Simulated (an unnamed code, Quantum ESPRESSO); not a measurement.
# AgI (F-43m): zone-centre phonons, part 3 of 3

Aim: the zone-centre modes of AgI (F-43m).

Quantum ESPRESSO 7.5; DFT PBE, scalar-relativistic, plane waves, PseudoDojo norm-conserving pseudopotentials.

So far, highest optical zone-centre mode (no LO-TO term) (cm⁻¹): step 6 (modes with the sum rule) 90.5; step 7 (without ASR) 90.5.

The database entry behind the starting cell differs from later determinations by our own check (about 0.3 % short), so it need not match the best structure at ambient conditions.

### Step 10. A second program

The same cell goes through another code, with its own cutoff. It uses its own PAW datasets, so the potentials differ. Its k mesh is centred on Γ.

This step: DFT PBE, scalar-relativistic, plane waves, PAW (unnamed code).

File input.yaml:

```yaml
crystal:
  lattice:
    - [-3.304510593, 0.0, 3.304510593]
    - [0.0, 3.304510593, 3.304510593]
    - [-3.304510593, 3.304510593, 0.0]
  atoms:
    - { symbol: Ag, position: [0.0, 0.0, 0.0] }
    - { symbol: I, position: [0.25, 0.25, 0.25] }
kpoints:
  mp_grid: { grid: [6, 6, 6] }
hamiltonian:
  xc: pbe
scf:
  occupations: { method: fixed }
output:
  eigenvalues: true
phonons:
  method: dfpt
  dielectric: true
  rigid_motions: translations
```

The run is started by

```console
$ dft run input.yaml --threads 4 --pin off --max-ram 8192MiB --backend cpu --events-out ev --progress --plain --runs-dir out
```

Numbers of over 12 decimals in the logs are rounded to 6 here.

The log of the run:

```text
Engine: dft, aarch64-unknown-linux-gnu
Pseudopotentials: kind: paw
Pseudopotential: Ag, paw, valence charge 19, recommended cutoff 420 eV (normal), Ag.paw
Pseudopotential: I, paw, valence charge 17, recommended cutoff 420 eV (normal), I.paw
Functional definition: PBE
  parameter kappa = 0.804
  parameter beta = 0.066725
  exchange = pbe_x(kappa = kappa, mu = beta*pi^2/3)
  correlation = pbe_c(beta = beta)
Crystal: 2 atoms, lattice volume = 72.169 Å³
Basis set: ecut = 420 eV, 1411 PW (Γ), exchange–correlation on 64×64×64 points (8 copies of the dense FFT grid, shifted against one another)
Bands: 22, of which v1, the nominal top of the filled ones, is band 18 counted from 1 (17 counted from 0)
Symmetry: 24 space group operations
k-points: 46 of 216 (irreducible under 4 space group operations, time reversal used)
Non-local potential: Ag, projectors of the file, l = 0: 3, l = 1: 2, l = 2: 2, l = 3: 1
Non-local potential: I, projectors of the file, l = 0: 2, l = 1: 2, l = 2: 2, l = 3: 2
PAW form: soft (Blöchl's): semilocal exchange-correlation on the pseudo side does not see the compensation charge
PAW one-centre angular grid: Ag, 590 points (default); XC on 64 Gauss nodes
PAW one-centre angular grid: I, 590 points (default); XC on 64 Gauss nodes
Initial density: superposition of atomic densities (neutral atoms: chi_scale 0, normalization atom), corrected by the library's trained network
Initial wavefunctions: pseudopotential atomic-orbital guess
Functional: x = pbe(κ = 0.804, μ = 0.219515), c = pbe(β = 0.066725)
SCF iter   1: F=—  HF=-15104.005811 eV  |F-HF|=—  |Δ(HF+E_count)|=         —  Δρ=9.27e-4  dr2=1.16e-3  ethr=1.77e-3  ⟨swp⟩=5.2  Hψ=4076  notcnv=0  defer=84
preconditioner: auto → none  [insulator: Δε(μ)=1.336 eV  Ē_g=9.430 eV  n_scr=14 (ndim 8)  ℏωp=18.5 eV  f_vac=0.239  ε∞_Penn≈4.9]
SCF iter   2: F=—  HF=-15104.005850 eV  |F-HF|=—  |Δ(HF+E_count)|=   3.85e-5  Δρ=6.14e-4  dr2=2.46e-4  ethr=3.23e-6  ⟨swp⟩=3.0  Hψ=2210  notcnv=0  defer=89
SCF iter   3: F=—  HF=-15104.005897 eV  |F-HF|=—  |Δ(HF+E_count)|=   4.67e-5  Δρ=2.86e-4  dr2=5.23e-5  ethr=6.83e-7  ⟨swp⟩=2.0  Hψ=1890  notcnv=0  defer=88
SCF iter   4: F=—  HF=-15104.005917 eV  |F-HF|=—  |Δ(HF+E_count)|=   2.07e-5  Δρ=9.18e-5  dr2=3.03e-6  ethr=1.45e-7  ⟨swp⟩=2.0  Hψ=1461  notcnv=0  defer=88
SCF iter   5: F=—  HF=-15104.005921 eV  |F-HF|=—  |Δ(HF+E_count)|=   4.13e-6  Δρ=1.26e-5  dr2=9.53e-8  ethr=8.41e-9  ⟨swp⟩=2.0  Hψ=1507  notcnv=0  defer=85
SCF iter   6: F=—  HF=-15104.005922 eV  |F-HF|=—  |Δ(HF+E_count)|=   3.74e-7  Δρ=2.38e-6  dr2=2.75e-9  ethr=2.65e-10  ⟨swp⟩=2.0  Hψ=1426  notcnv=0  defer=85
SCF iter   7: F=-15104.005922 eV  HF=-15104.005922 eV  |F-HF|=1.64e-11  |Δ(HF+E_count)|=   1.18e-8  Δρ=3.23e-7  dr2=7.34e-11  ethr=1.00e-12  ⟨swp⟩=9.6  Hψ=6995  notcnv=0
SCF 1 converged in 7 iterations: F = -15104.005922 eV  dr2 = 7.34e-11
  greatest PAW one-centre occupation: 1.000 electrons in one spin orbital (limit 2), on the Ag atom at site 0 (counted from 0), in its partial waves of l = 0
NSCF: frozen V_eff on 3 k-points
DFPT response loops at Γ: preconditioner auto → none (the input reference at scf.mixing.eps_inf says where Resta's filter doesn't serve); β = 0.50; Broyden in place of MSR1
── the response to a field inside a basis, on 6×6×6 k-points: an SCF that follows is theirs, and a resumed run solves both again ──
Bands: 19, of which v1, the nominal top of the filled ones, is band 18 counted from 1 (17 counted from 0)
k-points: 28 of 216 (irreducible under 6 space group operations, time reversal used)
Initial density: handed on by an earlier stage of this run
Initial wavefunctions: pseudopotential atomic-orbital guess (no wavefunctions were taken with the density)
Eigensolver: Dense (28 Hₖ)
SCF iter   1: F=—  HF=-15104.003040 eV  |F-HF|=—  |Δ(HF+E_count)|=         —  Δρ=2.33e-4  dr2=7.21e-6  ethr=1.00e-1
preconditioner: auto → none  [insulator: Δε(μ)=1.706 eV  Ē_g=7.322 eV  n_scr=14 (ndim 8)  ℏωp=18.5 eV  f_vac=0.237  ε∞_Penn≈7.4]
SCF iter   2: F=—  HF=-15104.003046 eV  |F-HF|=—  |Δ(HF+E_count)|=   6.18e-6  Δρ=1.12e-4  dr2=1.86e-6  ethr=2.00e-8
SCF iter   3: F=—  HF=-15104.003048 eV  |F-HF|=—  |Δ(HF+E_count)|=   2.46e-6  Δρ=4.73e-5  dr2=4.49e-7  ethr=5.15e-9
SCF iter   4: F=-15104.003049 eV  HF=-15104.003049 eV  |F-HF|=2.56e-8  |Δ(HF+E_count)|=   3.93e-7  Δρ=1.25e-5  dr2=7.05e-8  ethr=1.25e-9
SCF 1 converged in 4 iterations: F = -15104.003049 eV  dr2 = 7.05e-8
DFPT response loops at Γ: mixed as the last ones told, above
WARN: field response: ε∞ stands inside a basis, on 6×6×6 points; the force constants stand on the 6×6×6 k-mesh, whose period is 12.05 times the interband length at k = (0.0000, 0.0000, 0.0000), direct gap 1.342 eV, under 14: take them and everything formed from them as unconverged, and compare with a denser kpoints.mp_grid
SCF converged after 7 iterations
Free energy (F): -15104.005922 eV
Harris-Foulkes:  -15104.005922 eV  (|F-HF|=1.64e-11)
Internal energy: -15104.005922 eV  (E = F + TS)
E sigma→0 (E₀):  -15104.005922 eV
Fermi energy:    6.051092 eV
--- Per-component energies (eV) ---
  E_band       = -799.576170
  E_kinetic    = 716.349311
  E_local      = -5623.952595  (includes V_loc(G=0)·N_el)
  E_nonlocal   = -7.960738
  E_hartree    = 2654.790916
  E_xc         = -311.161074
  E_vxc        = -361.054555  (∫ρ·V_xc dr)
  E_paw        = -8721.144790  (= ΣΔE_a)
  E_vpaw       = -832.539722  (= ΣTr[D̂ρ^β])
  E_aug_tail   = 0.000308  (compensation charges beyond the density's cutoff)
  E_ewald      = -3810.927259
  E_smearing   = -0.000000  (= −TS)
  E_closure    = 0.000000  (closes the sum)
  Σ components = -15104.005922   (vs F -15104.005922, Δ=0.00e0)
--- Band table (eV; the first three rows and the last of 46) ---
  k-point 0: bands = [... 14 lower, 3.2000, 6.0511, 6.0511, 6.0511, 7.3928, 11.9062, 11.9062, 11.9062]
  k-point 1: bands = [... 14 lower, 3.1960, 5.0988, 5.8839, 5.8839, 8.2437, 11.6241, 12.1653, 12.1653]
  k-point 2: bands = [... 14 lower, 3.2074, 3.9047, 5.5616, 5.5616, 8.8022, 12.2930, 12.3963, 12.3963]
  k-point 45: bands = [... 14 lower, 3.3075, 3.6399, 4.4339, 4.4339, 9.8133, 9.9133, 14.3870, 15.5203]
--- Phonons (Γ-DFPT): 2 representative perturbations + reference, on 46 of 216 k-points (Σ response iterations 6) ---
  k mesh reduced under 4 symmetry operations, with k and −k counted as one. Each operation leaves every solved perturbation unchanged. A smaller set is not considered because the run solves the response to a homogeneous field
  ASR residual: 2.006e-4 → 0.000e0 eV/Å²; symmetrization residual: 8.529e-6 eV/Å²
  ASR residual per site (eV/Å²): 1.13e-4 2.01e-4
  Γ frequencies (cm⁻¹): 0.00 0.00 0.00 92.06 92.06 92.06
  ε∞ (high-frequency dielectric tensor):
        5.142020     0.000000     0.000000
        0.000000     5.142020    -0.000000
        0.000000    -0.000000     5.142020
  ε⁰ (static dielectric tensor: ions relaxed, cell fixed):
        7.394689     0.000000     0.000000
        0.000000     7.394689    -0.000000
        0.000000    -0.000000     7.394689
  ε⁰ − ε∞ (ionic part):
        2.252669    -0.000000     0.000000
       -0.000000     2.252669    -0.000000
        0.000000    -0.000000     2.252669
  softest optical mode at Γ: 92.06 cm⁻¹; the repairs (sum rule, projections) moved no ω² at Γ by more than (0.75 cm⁻¹)²
  Born effective charges Z* (e; rows j = field, columns β = displacement):
    site 0:
         1.27775   -0.00000   -0.00000
        -0.00000    1.27775    0.00000
         0.00000   -0.00000    1.27775
    site 1:
        -1.27775    0.00000    0.00000
         0.00000   -1.27775   -0.00000
        -0.00000    0.00000   -1.27775
  Z* charge neutrality: 7.551e-4 e pre-enforcement
  solved inside a basis spanned on kpoints, on 6×6×6 k-points, its susceptibility summed on 10×10×10: ε∞ is read to err by 1.4e-2, Z* by 2.0e-2 e (field_mesh: kpoints solves on kpoints); Z* is corrected for what the basis lacks
  optical modes at Γ without the LO–TO term, one row a degenerate level:
      ω (cm⁻¹)  modes    IR ((D/Å)²/amu)
         92.06      3             1.9380
  optical modes at Γ + LO–TO along q̂ = [1.0000, 0.0000, 0.0000]:
      ω (cm⁻¹)  modes    IR ((D/Å)²/amu)
         92.06      2             1.2920
        110.40      1             0.6460
  optical modes at Γ + LO–TO along q̂ = [0.0000, 1.0000, 0.0000]:
      ω (cm⁻¹)  modes    IR ((D/Å)²/amu)
         92.06      2             1.2920
        110.40      1             0.6460
  optical modes at Γ + LO–TO along q̂ = [0.0000, 0.0000, 1.0000]:
      ω (cm⁻¹)  modes    IR ((D/Å)²/amu)
         92.06      2             1.2920
        110.40      1             0.6460
```

Wall time 16 s (4 threads of Arm Neoverse V2, shared host); peak memory 0.59 GiB.

Numbers from this step:

```yaml
gap_on_the_k_mesh: 1.342 eV
sum_rule_residual_before_enforcement: 2.01e-4 eV/Å²
miss_of_the_charge_sum_rule: 7.55e-4 e
estimated_error_of_the_dielectric_tensor: 0.01416
estimated_error_of_the_born_charges: 0.01993 e
highest_optical_zone_centre_mode_no_lo_to_term: 92.06 cm⁻¹
lowest_optical_zone_centre_mode: 92.06 cm⁻¹
mean_high_frequency_dielectric_constant: 5.142
largest_born_charge_in_size_third_of_the_trace: 1.278 e
mean_static_dielectric_constant: 7.395
highest_mode_moved_by_the_lo_to_term: 110.4 cm⁻¹
```

Transverse modes. Infrared lines, with heights relative to the strongest:

```csv
position (cm⁻¹),label,"IR intensity ((D/Å)²/amu), degenerate modes summed, relative"
92,T2,100
```

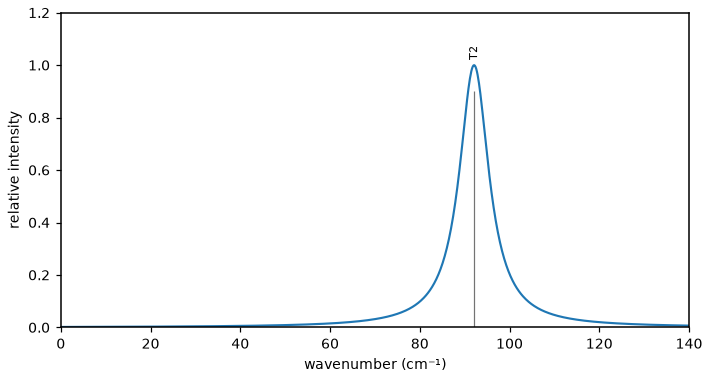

The infrared spectrum, broadened with Lorentzians of width 8 cm⁻¹; bars mark the lines.

The log warns that the force constants on this k mesh are to be taken as unconverged.

### Step 11. Side by side: QE PseudoDojo and the unnamed code, PAW

Worked out from the results:

| Quantity | Value |
| --- | --- |
| root-mean-square difference | 1.53 cm⁻¹ |
| largest difference | 1.53 cm⁻¹ |

Frequencies side by side, by row:

```csv
q (reciprocal lattice),mode,QE PseudoDojo (cm⁻¹),"unnamed code, PAW (cm⁻¹)"
0 0 0,1,0,0
0 0 0,2,0,0
0 0 0,3,0,0
0 0 0,4,90.53,92.06
0 0 0,5,90.53,92.06
0 0 0,6,90.53,92.06
```

The two runs side by side. Further quantities:

```csv
quantity,QE PseudoDojo,"unnamed code, PAW"
mean ε∞,5.555,5.142
"largest Born charge in size (e; the first before, the second after the charge sum rule)",1.338,1.278
```

At the zone centre the largest difference (acoustic modes at Γ apart) is 2 % of the highest mode; ε∞ differs by 8.0 %.

### Step 12. Outcome

| Property | Result |
| --- | --- |
| space group after relaxation | F-43m |
| volume per atom | 36.1 Å³ |
| gap on the k-mesh | 1.34 eV |
| highest optical zone-centre mode (no LO-TO term) | 90.5 cm⁻¹ |
| highest mode moved by the LO-TO term (probably not converged in the k mesh) | 108.9 cm⁻¹ |
| mean high-frequency dielectric constant (probably not converged in the k mesh) | 5.55 |
| largest Born charge in size (third of the trace) (probably not converged in the k mesh) | 1.34 e |
| mean static dielectric constant (probably not converged in the k mesh) | 8.04 |
| imaginary optical modes at the zone centre (no q mesh in this session) | none |
| largest difference from the unnamed code, PAW | 1.53 cm⁻¹ |

In words: At the PBE level the optical modes of AgI (F-43m) at the zone centre (no LO-TO term) lie at 91 cm⁻¹. Along the directions run, the highest mode that the macroscopic field moves lies at 109 cm⁻¹. Lattice motion raises the mean dielectric constant from 5.555 to 8.041. ε∞, the Born charges and what follows from them are probably not converged in the k mesh. The Lyddane-Sachs-Teller relation holds: (ωLO/ωTO)² is 1.45 and ε₀/ε∞ is 1.45. QE PseudoDojo and the unnamed code, PAW differ by 1.5 cm⁻¹ in the root mean square and by 1.5 cm⁻¹ at most, 1.7 % of the highest mode compared (acoustic modes at Γ left out); the two use different potentials, and the cell was not relaxed for the second set. The mean ε∞ is 5.555 against 5.142, and the potentials differ. These are harmonic frequencies at zero temperature: anharmonic shifts and linewidths and thermal expansion are left out. Spin-orbit coupling is left out, which can matter for the heavy elements here. The unnamed code's log warns that force constants on this k mesh are to be taken as unconverged, an error that the frequencies of both programs share.

[Host names and launcher messages were left out of these logs when they were recorded.]

[Logs are printed without paths, hosts, clocks, repeated set-up lines and the standing remarks that a program may print on its own settings, such as how far it seeks lower states.]

[Hosts, paths, dates, database ids (printed as entryN), source tags and the programs' standing remarks are cut or masked in the printed files.]
